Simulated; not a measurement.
# WS2F2: a spread of methods and bases

How do the results and run time of WS2F2 respond when the settings are drawn wide?

The runs use an electronic-structure code, Gaussian basis; the settings change from run to run.

## (1) The molecule

The geometry comes from an earlier relaxation with PBE-D4/def2-SVP; it is a stationary point. W takes a core potential in def2 sets; no spin-orbit term is included.

5 atoms, charge 0, spin multiplicity 1.

Atoms are counted from 1 here; the program's logs count them from 0.

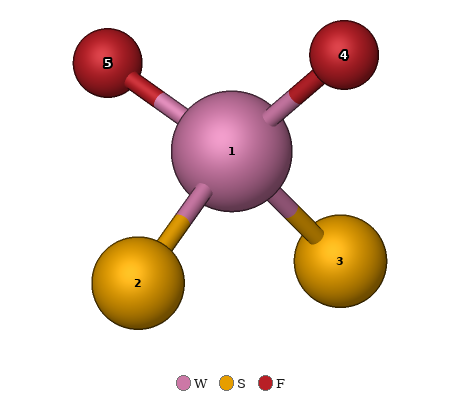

The geometry (tungsten pink, sulfur amber, fluorine red); atoms are numbered from 1 in the order of the file.

## (2) r2SCAN0/def2-TZVPP

Options: charge -1, multiplicity 2, density fitting with def2-universal-jkfit.

in.yaml reads:

```yaml
crystal:
  periodic: [false, false, false]
  atoms:
    - {symbol: W, position_ang: [-0.098390, 0.000296, -0.068856]}
    - {symbol: S, position_ang: [-0.039361, -0.017956, 2.069929]}
    - {symbol: S, position_ang: [1.931584, 0.012309, -0.745049]}
    - {symbol: F, position_ang: [-0.901764, 1.593945, -0.614304]}
    - {symbol: F, position_ang: [-0.892068, -1.588584, -0.641720]}
basis:
  gaussian: {orbitals: def2-TZVPP, fitting: {mean_field: def2-universal-jkfit}}
total_charge: -1
magnetization: {spin_polarized: true, initial_magnetization: 1}
hamiltonian: {xc: {name: r2SCAN0}}
output: {forces: true}
```

Run with:

```console
> dft run in.yaml --threads 4 --pin off --events-out ev --progress --plain --max-ram 3916MiB
```

Log, cut to the lines that bear on the results:

```text
Functional definition: r2SCAN0
  name "r2SCAN0"
  cite "Bursch, Neugebauer, Ehlert & Grimme, J. Chem. Phys. 156, 134105 (2022) doi:10.1063/5.0086040"
  cite "Furness, Kaplan, Ning, Perdew & Sun, J. Phys. Chem. Lett. 11, 8208 (2020) doi:10.1021/acs.jpclett.0c02405"
  cite "Furness, Kaplan, Ning, Perdew & Sun, J. Phys. Chem. Lett. 11, 9248 (2020) doi:10.1021/acs.jpclett.0c03077"
  parent r2scan
[...]
637 factors; integrals over basis functions are off by at most 1.6e0 eV
[...]
mean field -28935.68938064 eV, -1063.3669714240 hartree, gradient 4.7e-7 eV, S^2 0.760383; 4 other end points of the search recorded, 0 dependent functions left out
[...]
reference -28935.68939052 eV, -1063.3669717868 hartree; 33, 32 occupied and 169, 170 virtual orbitals, 637 factors
Total energy: -28935.68939052 eV, -1063.3669717868 hartree
Atom 0 at    -0.098390     0.000296    -0.068856 Å, force     0.252905    -0.000743     0.176975 eV/Å
Atom 1 at    -0.039361    -0.017956     2.069929 Å, force    -0.444379    -0.009130     0.903213 eV/Å
Atom 2 at     1.931584     0.012309    -0.745049 Å, force     0.696959     0.008381    -0.726511 eV/Å
Atom 3 at    -0.901764     1.593945    -0.614304 Å, force    -0.255244     0.822262    -0.169753 eV/Å
Atom 4 at    -0.892068    -1.588584    -0.641720 Å, force    -0.250241    -0.820770    -0.183923 eV/Å
Dipole moment:    -0.452374     0.001351    -0.316718 e Å
```

It took 48 s on 4 threads of Arm Neoverse N1, shared host; peak memory 0.61 GiB.

Largest force 1.007 eV/Å, ⟨S²⟩ 0.760.

## (3) r2SCAN0/def2-TZVP

This run has unrestricted orbitals, coordinates scaled by 0.92, D3(BJ) with three-body dispersion, the search for lower states set to off.

in.yaml reads:

```yaml
crystal:
  periodic: [false, false, false]
  atoms:
    - {symbol: W, position_ang: [-0.090519, 0.000272, -0.063348]}
    - {symbol: S, position_ang: [-0.036212, -0.016519, 1.904335]}
    - {symbol: S, position_ang: [1.777057, 0.011324, -0.685445]}
    - {symbol: F, position_ang: [-0.829623, 1.466429, -0.565160]}
    - {symbol: F, position_ang: [-0.820703, -1.461497, -0.590383]}
basis:
  gaussian: {orbitals: def2-TZVP}
magnetization: {spin_polarized: true, initial_magnetization: 0}
hamiltonian: {xc: {name: r2SCAN0}, dispersion: d3bjatm}
scf: {lower_state_search: off}
output: {forces: true}
```

The command is unchanged.

Log, cut to the lines that bear on the results:

```text
Functional definition: r2SCAN0
  name "r2SCAN0"
  cite "Bursch, Neugebauer, Ehlert & Grimme, J. Chem. Phys. 156, 134105 (2022) doi:10.1063/5.0086040"
  cite "Furness, Kaplan, Ning, Perdew & Sun, J. Phys. Chem. Lett. 11, 8208 (2020) doi:10.1021/acs.jpclett.0c02405"
  cite "Furness, Kaplan, Ning, Perdew & Sun, J. Phys. Chem. Lett. 11, 9248 (2020) doi:10.1021/acs.jpclett.0c03077"
  parent r2scan
[...]
1254 factors; their error is unknown
[...]
mean field -28932.22272951 eV, -1063.2395743446 hartree, gradient 1.9e-6 eV, S^2 0.000000; 0 other end points of the search recorded, 0 dependent functions left out
[...]
reference -28932.22273924 eV, -1063.2395747022 hartree; 32, 32 occupied and 144, 144 virtual orbitals, 1254 factors
Total energy: -28932.28057775 eV, -1063.2417002281 hartree
Atom 0 at    -0.090519     0.000272    -0.063348 Å, force    -1.250508     0.003730    -0.875203 eV/Å
Atom 1 at    -0.036212    -0.016519     1.904335 Å, force     0.086619    -0.061092     7.121065 eV/Å
Atom 2 at     1.777057     0.011324    -0.685445 Å, force     6.721691     0.040769    -2.354624 eV/Å
Atom 3 at    -0.829623     1.466429    -0.565160 Å, force    -2.794731     5.203507    -1.900856 eV/Å
Atom 4 at    -0.820703    -1.461497    -0.590383 Å, force    -2.763071    -5.186915    -1.990381 eV/Å
Dipole moment:    -0.212066     0.000633    -0.148481 e Å
Checks for a lower state left out: stability, starts, cluster_reference, orbital_swaps, neighbouring_geometries, increment
```

It took 11 s on 4 threads of Arm Neoverse N1, shared host; peak memory 0.55 GiB.

Largest force 7.122 eV/Å, dipole 1.24 D, ⟨S²⟩ 0.000.

## (4) revPBE0/def2-SVPD

Options: atoms shaken by 0.03 Å, D3(BJ) with three-body dispersion.

in.yaml reads:

```yaml
crystal:
  periodic: [false, false, false]
  atoms:
    - {symbol: W, position_ang: [-0.086639, -0.039722, -0.081707]}
    - {symbol: S, position_ang: [-0.047086, -0.027973, 2.112074]}
    - {symbol: S, position_ang: [1.912406, 0.028144, -0.767892]}
    - {symbol: F, position_ang: [-0.869472, 1.607533, -0.598878]}
    - {symbol: F, position_ang: [-0.898532, -1.528734, -0.630146]}
basis:
  gaussian: {orbitals: def2-SVPD}
hamiltonian: {xc: {name: revPBE0}, dispersion: d3bjatm}
output: {forces: true}
```

Launched as before.

Log, cut to the lines that bear on the results:

```text
Functional definition: revPBE0
  name "revPBE0"
  cite "Zhang & Yang, Phys. Rev. Lett. 80, 890 (1998) doi:10.1103/PhysRevLett.80.890"
  cite "Adamo & Barone, J. Chem. Phys. 110, 6158 (1999) doi:10.1063/1.478522"
  cite "Perdew, Burke & Ernzerhof, Phys. Rev. Lett. 77, 3865 (1996) doi:10.1103/PhysRevLett.77.3865"
[...]
1252 factors; integrals over basis functions are off by at most 8.7e-4 eV
[...]
mean field -28918.84631847 eV, -1062.7480003058 hartree, gradient 3.5e-5 eV, S^2 0.000000; 0 other end points of the search recorded, 0 dependent functions left out
[...]
reference -28918.84637333 eV, -1062.7480023216 hartree; 32, 32 occupied and 103, 103 virtual orbitals, 1252 factors
Total energy: -28919.18048533 eV, -1062.7602807114 hartree
Atom 0 at    -0.086639    -0.039722    -0.081707 Å, force     0.798694     3.685769     2.797893 eV/Å
Atom 1 at    -0.047086    -0.027973     2.112074 Å, force     0.033467    -0.131367    -1.939680 eV/Å
Atom 2 at     1.912406     0.028144    -0.767892 Å, force     0.113223    -0.210383    -0.036176 eV/Å
Atom 3 at    -0.869472     1.607533    -0.598878 Å, force     0.269748    -0.944894     0.147257 eV/Å
Atom 4 at    -0.898532    -1.528734    -0.630146 Å, force    -1.215133    -2.399125    -0.969294 eV/Å
Dipole moment:    -0.082658    -0.124224    -0.168196 e Å
```

It took 4.2 s on 4 threads of Arm Neoverse N1, shared host.

Largest force 4.696 eV/Å, dipole 1.08 D.

## (5) rPW86-PBE/def2-TZVPP

Set apart from the defaults: D4 dispersion.

in.yaml reads:

```yaml
crystal:
  periodic: [false, false, false]
  atoms:
    - {symbol: W, position_ang: [-0.098390, 0.000296, -0.068856]}
    - {symbol: S, position_ang: [-0.039361, -0.017956, 2.069929]}
    - {symbol: S, position_ang: [1.931584, 0.012309, -0.745049]}
    - {symbol: F, position_ang: [-0.901764, 1.593945, -0.614304]}
    - {symbol: F, position_ang: [-0.892068, -1.588584, -0.641720]}
basis:
  gaussian: {orbitals: def2-TZVPP}
hamiltonian: {xc: {name: rPW86-PBE}, dispersion: d4}
output: {forces: true}
```

Same command.

Log, cut to the lines that bear on the results:

```text
Functional definition: rPW86-PBE
  name "rPW86-PBE"
  cite "Murray, Lee & Langreth, J. Chem. Theory Comput. 5, 2754 (2009) doi:10.1021/ct900365q"
  cite "Perdew, Burke & Ernzerhof, Phys. Rev. Lett. 77, 3865 (1996) doi:10.1103/PhysRevLett.77.3865"
  parent pbe
[...]
1215 factors; their error is unknown
[...]
mean field -28971.71008719 eV, -1064.6907079738 hartree, gradient 6.4e-5 eV, S^2 0.000000; 0 other end points of the search recorded, 0 dependent functions left out
[...]
reference -28971.71018552 eV, -1064.6907115872 hartree; 32, 32 occupied and 170, 170 virtual orbitals, 1215 factors
Total energy: -28971.92329238 eV, -1064.6985431199 hartree
Atom 0 at    -0.098390     0.000296    -0.068856 Å, force     0.244698    -0.000720     0.171128 eV/Å
Atom 1 at    -0.039361    -0.017956     2.069929 Å, force    -0.055644    -0.001377     0.141447 eV/Å
Atom 2 at     1.931584     0.012309    -0.745049 Å, force     0.114136     0.001209    -0.100621 eV/Å
Atom 3 at    -0.901764     1.593945    -0.614304 Å, force    -0.152028     0.142540    -0.104741 eV/Å
Atom 4 at    -0.892068    -1.588584    -0.641720 Å, force    -0.151163    -0.141652    -0.107212 eV/Å
Dipole moment:    -0.105494     0.000315    -0.073861 e Å
```

It took 7.5 s on 4 threads of Arm Neoverse N1, shared host.

Largest force 0.299 eV/Å, dipole 0.62 D.

## (6) All runs side by side

```tsv
level	charge	multiplicity	geometry	functions	energy (eV)	time
r2SCAN0/def2-TZVPP	-1	2	relaxed	202	-28935.689	48 s
r2SCAN0/def2-TZVP	0	1	scaled	176	-28932.281	11 s
revPBE0/def2-SVPD	0	1	shaken	135	-28919.180	4.2 s
rPW86-PBE/def2-TZVPP	0	1	relaxed	202	-28971.923	7.5 s
```

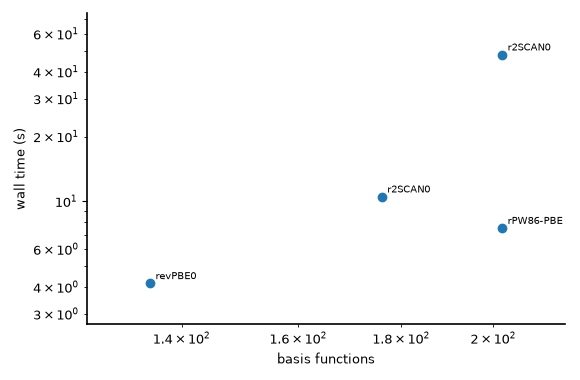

Wall time against the number of basis functions (shared host).

## (7) Results

| quantity | value |
| --- | --- |
| runs | 4 |
| quickest | revPBE0/def2-SVPD, 4.2 s |
| slowest | r2SCAN0/def2-TZVPP, 48 s |

In words: The runs differ in state or geometry as well as level, so their energies can't be set against each other. r2SCAN0/def2-TZVPP took 12 times as long as revPBE0/def2-SVPD. The jobs differ in tasks and options as well as level. At the PBE-D4/def2-SVP geometry and in the same state, runs without warnings or point charges leave forces up to 0.30 eV/Å (rPW86-PBE/def2-TZVPP), against 7.1 eV/Å where the atoms were moved.
